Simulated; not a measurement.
## Single-point calculation, with input and output: Si

Si (Cmmm, 1 atom in the cell), computed with DFT PBE, scalar-relativistic, plane waves, PAW, no spin polarisation.

The structure was made by a generator, so it may or may not be a known phase.

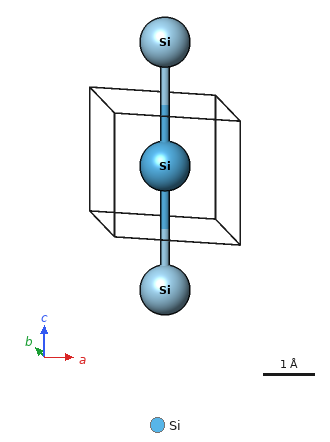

*The input geometry (ball-and-stick view of the cell of the calculation, seen slightly off an axis; neighbours outside the cell are drawn fainter).*

### Summary

| quantity | value |
| --- | --- |
| outcome | converged |
| space group (tolerance 0.01 Å) | Cmmm (65) |
| electrons treated | 4 |
| free energy | −635.5657 eV |
| Fermi energy | 9.712 eV |
| gap on the k-point mesh | none (metallic) |
| pressure | 0.92 GPa |
| largest force (length of the vector) | under 0.001 eV/Å |
| hardware | 1 thread of Arm Neoverse V1, 24 GiB of memory available, shared host |
| wall time | 0.75 s |
| peak memory | 0.24 GiB |

### The input
```yaml
crystal:
  lattice:
    - [1.3297698943, -2.2489770317, 0.0]
    - [1.3297698943, 2.2489770317, 0.0]
    - [0.0, 0.0, 2.4988382205]
  atoms:
    - { symbol: Si, position: [0.5, 0.5, 0.5] }
basis:
  ecutwfc: 420
kpoints:
  mp_grid: { grid: [8, 8, 6] }
hamiltonian:
  xc: pbe
scf:
  occupations: { method: gaussian, width: 0.1 }
  lower_state_search: "off"
output:
  forces: true
  stress: true
  eigenvalues: true
```

Launch command:
```bash
dft run input.yaml --threads 1 --pin off --max-ram 2560MiB --backend cpu --events-out ev --progress --plain --runs-dir out
```

### Log
```
Engine: dft, aarch64-unknown-linux-gnu
Pseudopotentials: kind: paw
Pseudopotential: Si, paw, valence charge 4, recommended cutoff 420 eV (normal), Si.paw
Functional definition: PBE
  parameter kappa = 0.804
  parameter beta = 0.06672455060314922
  exchange = pbe_x(kappa = kappa, mu = beta*pi^2/3)
  correlation = pbe_c(beta = beta)
Crystal: 1 atoms, lattice volume = 14.946 Å³
Basis set: ecut = 420 eV, 299 PW (Γ), exchange–correlation on 36×36×36 points (8 copies of the dense FFT grid, shifted against one another)
Bands: 6, of which v1, the nominal top of the filled ones, is band 2 counted from 1 (1 counted from 0)
Symmetry: 8 space group operations
Space group: Cmmm (ITA 65), of the structure as read, at distance tolerance 2.5e-5 Å
k-points: 84 of 384
Non-local potential: Si, projectors of the file, l = 0: 2, l = 1: 2, l = 2: 2
PAW form: soft (Blöchl's): semilocal exchange-correlation on the pseudo side does not see the compensation charge
PAW one-centre angular grid: Si, 110 points (default); XC on 64 Gauss nodes
Initial density: superposition of atomic densities (neutral atoms: chi_scale 0, normalization atom), corrected by the library's trained network
Initial wavefunctions: pseudopotential atomic-orbital guess
Functional: x = pbe(κ = 0.804, μ = 0.2195149727645171), c = pbe(β = 0.06672455060314922)
SCF iter   1: F=—  HF=-635.565712 eV  |F-HF|=—  |Δ(HF+E_count)|=         —  Δρ=1.32e-3  dr2=2.18e-4  ethr=1.77e-3  ⟨swp⟩=5.0  Hψ=4684  notcnv=0
preconditioner: auto → none  [metal: Δε(μ)=0.077 eV  Ē_g=13.763 eV  σ=0.100 eV  W_gap=0.41  n_scr=0 (ndim 8)  ℏωp=19.2 eV  f_vac=0.000  D(μ)=0.45/eV (n_scr^D=0)]
SCF iter   2: F=—  HF=-635.565719 eV  |F-HF|=—  |Δ(HF+E_count)|=   7.64e-6  Δρ=4.71e-4  dr2=1.85e-5  ethr=5.44e-6  ⟨swp⟩=1.7  Hψ=1249  notcnv=0
SCF iter   3: F=—  HF=-635.565716 eV  |F-HF|=—  |Δ(HF+E_count)|=   3.32e-6  Δρ=1.19e-4  dr2=9.41e-7  ethr=4.62e-7  ⟨swp⟩=2.0  Hψ=658  notcnv=0
iter 4 did not close the SCF: its close was put off for the readings that it lacked (scf_convergence_deferred on its scf_iter line)
SCF iter   4: F=-635.565717 eV  HF=-635.565717 eV  |F-HF|=5.75e-9  |Δ(HF+E_count)|=   1.03e-6  Δρ=9.55e-6  dr2=5.19e-9  ethr=2.35e-8  ⟨swp⟩=2.0  Hψ=660  notcnv=0
iter 5 did not close the SCF: its close was put off for the readings that it lacked (scf_convergence_deferred on its scf_iter line)
SCF iter   5: F=-635.565717 eV  HF=-635.565717 eV  |F-HF|=9.37e-11  |Δ(HF+E_count)|=   6.50e-9  Δρ=1.26e-6  dr2=2.18e-10  ethr=1.30e-10  ⟨swp⟩=2.1  Hψ=663  notcnv=0
SCF iter   6: F=-635.565717 eV  HF=-635.565717 eV  |F-HF|=4.09e-12  |Δ(HF+E_count)|=  6.70e-11  Δρ=2.33e-7  dr2=8.27e-12  ethr=5.46e-12  ⟨swp⟩=1.3  Hψ=1469  notcnv=0
SCF 1 converged in 6 iterations: F = -635.565717 eV  dr2 = 8.27e-12
  greatest PAW one-centre occupation: 0.653 electrons in one spin orbital (limit 2), on the Si atom at site 0 (counted from 0), in its partial waves of l = 0
```

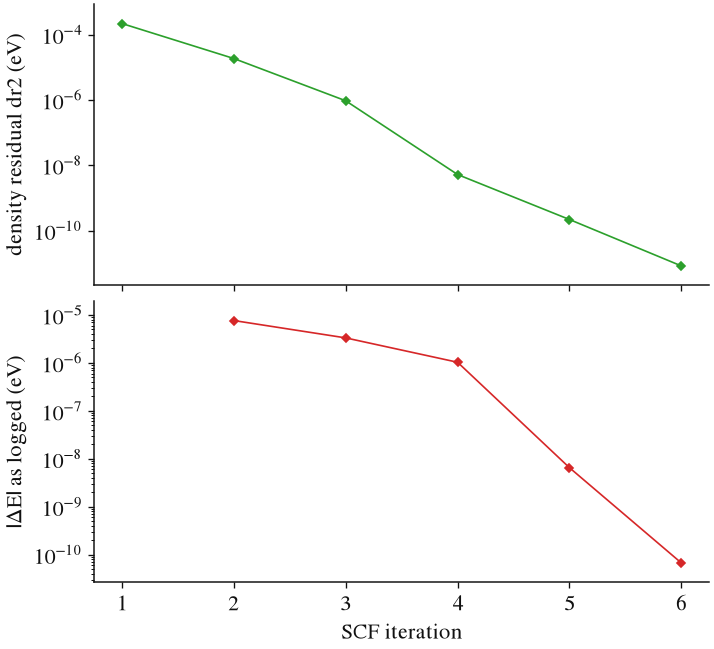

*Convergence of the self-consistent field: density residual dr2 and size of the energy change against the SCF iteration.*

The residual falls at every step.

```
SCF converged after 6 iterations
Free energy (F): -635.565717 eV
Harris-Foulkes:  -635.565717 eV  (|F-HF|=4.09e-12)
Internal energy: -635.563479 eV  (E = F + TS)
E sigma→0 (E₀):  -635.564598 eV
Entropy (-TS):   -0.002238 eV (-2.238 meV/atom)
Fermi energy:    9.712387 eV
--- Per-component energies (eV) ---
  E_band       = 17.733675
  E_kinetic    = 41.136818
  E_local      = -1.185071  (includes V_loc(G=0)·N_el)
  E_nonlocal   = 25.468830
  E_hartree    = 1.094527
  E_xc         = -55.915313
  E_vxc        = -47.734015  (∫ρ·V_xc dr)
  E_paw        = -512.411163  (= ΣΔE_a)
  E_vpaw       = -2.141952  (= ΣTr[D̂ρ^β])
  E_aug_tail   = 0.000006  (compensation charges beyond the density's cutoff)
  E_ewald      = -133.752114
  E_smearing   = -0.002238  (= −TS)
  E_closure    = 0.000000  (closes the sum)
  Σ components = -635.565717   (vs F -635.565717, Δ=0.00e0)
--- Forces (eV/Å), atoms counted from 1 ---
  atom   1  Si     0.00000000     0.00000000     0.00000000
  max |Σ_I F_I| component: 0.00e0 eV/Å
--- Stress (GPa, compression-positive) ---
        5.363966       0.000000       0.000000
        0.000000       2.425471       0.000000
        0.000000       0.000000      -5.035305
  P = ⅓ Tr σ = 0.9180 GPa (9.180 kbar)
--- Band table (eV; the first three rows and the last of 84) ---
  k-point 0: bands = ["-3.9858", "17.3686", "17.5540", "20.1078", "20.5878", "21.8856"]
  k-point 1: bands = ["-3.3563", "11.4795", "20.6006", "21.0778", "22.3738", "23.0438"]
  k-point 2: bands = ["-1.5120", "6.2451", "22.0285", "22.5002", "23.6144", "24.4146"]
  k-point 83: bands = ["7.0608", "8.1454", "8.2472", "11.6154", "18.1865", "21.8406"]
```

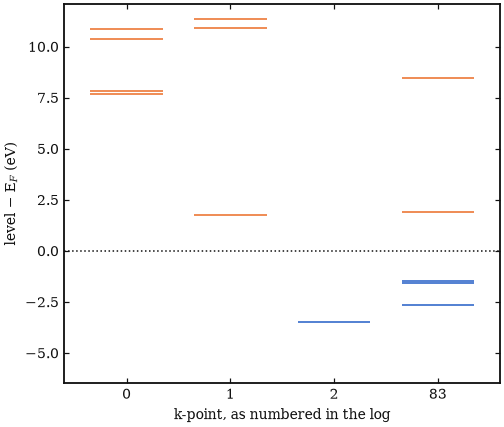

*Kohn–Sham levels near the Fermi level (dotted) at the few k-points that the log prints; levels within 0.02 eV of each other stand side by side.*

The system is metallic on the full mesh.
